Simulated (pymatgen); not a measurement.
# SrZn₂As₂: X-ray powder diffraction

SrZn₂As₂ is trigonal, space group P3̄m1 (No. 164). This is a computed pattern, not a measured one: kinematic X-ray intensities for Cu Kα₁ radiation (1.5406 Å) from 5° to 50°, with the atoms at rest and neutral spherical atoms. Lines under 1 % of the strongest are left out.

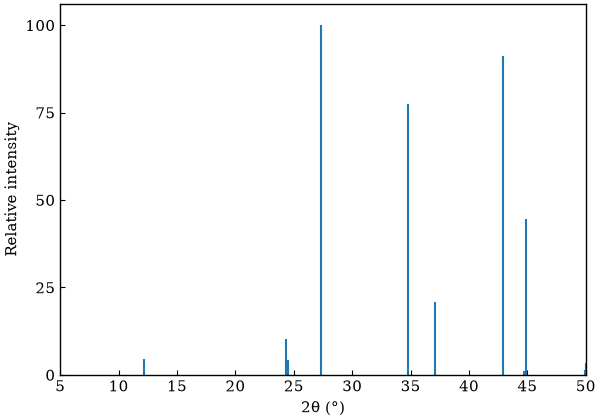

## Exercises

1. Where would the line at 44.85° stand with Co Kα radiation (1.79026 Å)?
2. (110) stands at 42.87° and (003) at 37.06°. What are a and c of this trigonal cell?
3. What d belongs to the highest line, at 2θ = 27.31°?

## Answers

1. The spacing stays at 2.019 Å, so sin θ = 1.79026 / (2 × 2.019) = 0.4434 and 2θ = 52.6°.
2. (110) gives a = d√(4(h² + hk + k²)/3) = 2.108 × 2.000 = 4.22 Å; (003) gives c = 3d = 3 × 2.424 = 7.27 Å.
3. d = λ / (2 sin θ) = 1.5406 / (2 × sin 13.655°) = 3.263 Å; the planes are (011).

Run time: 2 s on 1 thread of Arm Neoverse N1, shared host (pymatgen, X-ray powder pattern, SrZn2As2).
